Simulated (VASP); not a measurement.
# Band structure of Co by spin

Cobalt (Co), hexagonal, space group P6₃/mmc (No. 194); a = 2.474 Å and c = 4.015 Å. An r²SCAN calculation by VASP (18 × 18 × 10 k-points). The cell of 2 atoms carries a moment of 3.50 μB. Zero is the Fermi level, the same for both spins.

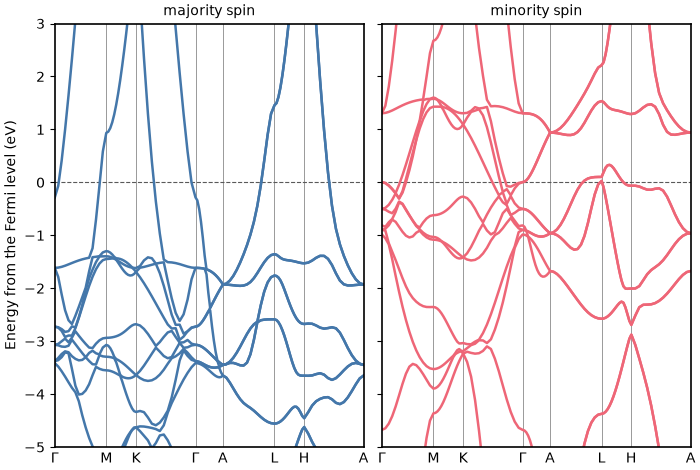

Two majority bands cross the Fermi level. Six minority bands cross the Fermi level. The bands are those of this one magnetic state; whether another order of the moments lies lower isn't tested here.

The run (VASP, SCF and bands, r2SCAN, spin-polarised, Co, 2 atoms, k-mesh 18×18×10, cutoff 400 eV) took 2.1 min on 2 MPI ranks of Intel Xeon 6975P-C (Granite Rapids), shared host.
